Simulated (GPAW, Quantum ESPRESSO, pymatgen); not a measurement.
# YPt3: is the PBEsol cell converged?, part 2 of 2

The experiment: a structure determination of YPt3 (Journal of the Less-Common Metals 23 271 1971; from the Crystallography Open Database) gives coordinates of symmetry Pm-3m and, in the standard setting, a = 4.0761 Å; the temperature isn't stated. Of 1 other database entry left by a screen for date, conditions and known doubts (one for each paper, copies merged, outliers from papers on other subjects dropped), 1 agrees within 0.3 % on the edges; its volume differs by -0.5 %. The runs start from another database entry of the same phase, one of these (a = 4.0690 Å). The calculations give a static lattice, without the thermal and zero-point expansion that the measured cell holds, so a cell somewhat smaller than measured can be the better one. The base settings aren't converged: a higher cutoff moves the PBEsol volume by +0.3 %. Before PBEsol is judged against this, how far do numerical settings move its result?

Plane-wave DFT relaxations.

So far. Step 4 (PBEsol, k-mesh 6×6×6): PBEsol, k-mesh 6×6×6: volume error -1.6 %, against -1.4 % for PBEsol; the edges move by 0.05 % at most. Step 5 (PBEsol, cutoff 408 eV): PBEsol, cutoff 408 eV: volume error -2.2 %, against -1.4 % for PBEsol; the edges move by 0.27 % at most.

## 6. PBEsol, k-mesh 10×10×10

Level of this step: DFT, PBEsol, plane waves, GBRV 1.5 ultrasoft potentials, scalar-relativistic, no spin, cell and ions relaxed at zero pressure, no thermal or zero-point expansion (Quantum ESPRESSO).

This run takes the base input with another k-mesh, to see whether the cell has converged in Brillouin-zone sampling.

Contents of pw.in:

```
&control
  calculation = 'vc-relax'
  pseudo_dir = './'
  outdir = './tmp'
  disk_io = 'none'
  tstress = .true.
  tprnfor = .true.
  forc_conv_thr = 3.89e-04
  etot_conv_thr = 1.0e-4
  nstep = 60
/
&system
  ibrav = 0
  nat = 4
  ntyp = 2
  ecutwfc = 40
  ecutrho = 240
  occupations = 'smearing'
  smearing = 'fd'
  degauss = 0.00367
/
&electrons
  conv_thr = 2.0e-08
  mixing_beta = 0.4
  electron_maxstep = 120
/
&ions
/
&cell
  press_conv_thr = 0.15
/
ATOMIC_SPECIES
  Y 88.906 y_pbesol_v1.4.uspp.F.UPF
  Pt 195.084 pt_pbesol_v1.4.uspp.F.UPF
CELL_PARAMETERS angstrom
  4.06900000 0.00000000 0.00000000
  0.00000000 4.06900000 0.00000000
  0.00000000 0.00000000 4.06900000
ATOMIC_POSITIONS crystal
  Y 0.00000000 0.00000000 0.00000000
  Pt 0.00000000 0.50000000 0.50000000
  Pt 0.50000000 0.00000000 0.50000000
  Pt 0.50000000 0.50000000 0.00000000
K_POINTS automatic
  10 10 10 0 0 0
```

Launch:

```console
> OMP_NUM_THREADS=1 mpirun -n 4 pw.x -nk 4 -in pw.in > pw.x.log
```

The log of the run:

```text
[banner, memory and clock lines left out]
Program PWSCF v.7.5 starts

          URL

     Message from routine setup:
     using ibrav=0 with symmetry is DISCOURAGED, use correct ibrav instead

     G-vector sticks info

     bravais-lattice index     =            0
     lattice parameter (alat)  =       7.6893  a.u.
     unit-cell volume          =     454.6317 (a.u.)^3
     number of atoms/cell      =            4
[...]
Computing stress (Cartesian axis) and pressure

     negative rho (up, down):  5.010E-01 0.000E+00
          total   stress  (Ry/bohr**3)                   (kbar)     P=       -0.19
[...]
0.00000000  -0.00000128   0.00000000            0.00       -0.19        0.00
   0.00000000   0.00000000  -0.00000128            0.00        0.00       -0.19

     Message from routine punch:
     Nothing written, as per user request (disk_io='none')

     [... timings left out ...]
[key lines of the parts left out:]
!    total energy              =    -724.60522934 Ry
the Fermi energy is    19.6063 ev
convergence has been achieved in  13 iterations
```

The job ended after 53 s (4 MPI ranks of Arm Neoverse V1, shared host; peak memory 0.39 GiB).

Conventional cell: a = 4.0547 Å (-0.53 %); volume 16.665 Å³ an atom.

PBEsol, k-mesh 10×10×10: volume error -1.6 %, against -1.4 % for PBEsol; the edges move by 0.04 % at most.

## 7. PBEsol (QE, PseudoDojo)

Quantum ESPRESSO runs PBEsol again with another set of potentials, PseudoDojo 0.4.1 norm-conserving, and a cutoff of 1143 eV that wasn't tested.

Edit pw.in of step 6 so:

```diff
@@ -15,4 +15,4 @@
   ntyp = 2
-  ecutwfc = 40
-  ecutrho = 240
+  ecutwfc = 84
+  ecutrho = 336
   occupations = 'smearing'
@@ -32,4 +32,4 @@
 ATOMIC_SPECIES
-  Y 88.906 y_pbesol_v1.4.uspp.F.UPF
-  Pt 195.084 pt_pbesol_v1.4.uspp.F.UPF
+  Y 88.906 Y.upf
+  Pt 195.084 Pt.upf
 CELL_PARAMETERS angstrom
@@ -44,2 +44,2 @@
 K_POINTS automatic
-  10 10 10 0 0 0
+  8 8 8 0 0 0
```

The log of the run:

```text
[banner, memory and clock lines left out]
Program PWSCF v.7.5 starts

          URL

     Message from routine setup:
     using ibrav=0 with symmetry is DISCOURAGED, use correct ibrav instead

     G-vector sticks info

     bravais-lattice index     =            0
     lattice parameter (alat)  =       7.6893  a.u.
     unit-cell volume          =     454.6317 (a.u.)^3
     number of atoms/cell      =            4
[...]
Total force =     0.000000     Total SCF correction =     0.000000

     Computing stress (Cartesian axis) and pressure

          total   stress  (Ry/bohr**3)                   (kbar)     P=        0.00
[...]
0.00000000   0.00000001   0.00000000            0.00        0.00        0.00
   0.00000000   0.00000000   0.00000001            0.00        0.00        0.00

     Message from routine punch:
     Nothing written, as per user request (disk_io='none')

     [... timings left out ...]
[key lines of the parts left out:]
!    total energy              =    -865.19182322 Ry
the Fermi energy is    20.1635 ev
convergence has been achieved in  11 iterations
```

It took 2.3 min on 4 MPI ranks; peak memory 0.48 GiB; 9.1 min of CPU time.

Conventional cell: a = 4.0627 Å (-0.33 %); volume 16.764 Å³ an atom.

PBEsol (QE, PseudoDojo): volume error -1.0 %, against -1.4 % for PBEsol; the edges move by 0.16 % at most.

## 8. Side by side

| run | Δa (%) | ΔV (%) | wall time |
| --- | --- | --- | --- |
| PBEsol | -0.48 | -1.4 | 37 s |
| PBEsol, cutoff 735 eV | -0.38 | -1.1 | 80 s |
| PBEsol, k-mesh 6×6×6 | -0.53 | -1.6 | 24 s |
| PBEsol, cutoff 408 eV | -0.75 | -2.2 | 40 s |
| PBEsol, k-mesh 10×10×10 | -0.53 | -1.6 | 53 s |
| PBEsol (QE, PseudoDojo) | -0.33 | -1.0 | 2.3 min |

Quantum ESPRESSO times are on 4 MPI ranks of Arm Neoverse V1, shared host.

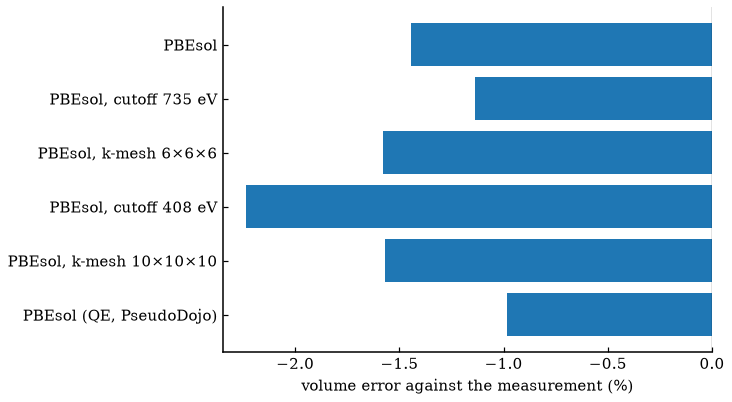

Volume error of each run; bars to the left are cells smaller than measured.

## 9. Summary of results

```
measured volume                  : 16.931 Å³ an atom
PBEsol, base settings            : 16.686 Å³ an atom (-1.4 %)
range over the runs of the table : -2.2 to -1.0 %
```

**Reading.** Among the runs of the table, settings and potentials move the PBEsol volume by 0.8 points at most (PBEsol, cutoff 408 eV) and single edges by 0.27 %, against a volume error of -1.4 % in the base run. A denser mesh and a higher cutoff move no edge by more than 0.11 %, so the base run isn't converged beyond that, and a plateau wasn't shown. With other potentials the volume differs by +0.5 points (PBEsol (QE, PseudoDojo)); against the run at the higher cutoff the differences are +0.2 points. Thermal and zero-point motion add to the measured volume, from a few tenths of a percent in stiff or open networks to a few percent in soft salts, soft metals and crystals of the lightest elements. A static lattice lacks it, so the fair target lies below the measured volume, by an amount that wasn't calculated. The other entries differ from the reference by up to 0.5 % in volume. No run shown here has spin-orbit coupling, which can matter for elements this heavy. The series held 10 more runs that this account leaves out, of which 2 used unsound settings on purpose. Their results may lie outside the ranges given here.

[Logs are printed without paths, hosts, clocks, repeated set-up lines and the standing remarks that a program may print on its own settings, such as how far it seeks lower states.]

[Hosts, paths, dates, database ids (printed as entryN), source tags and the programs' standing remarks are cut or masked in the printed files.]

[Quantum ESPRESSO's closing line is left out.]
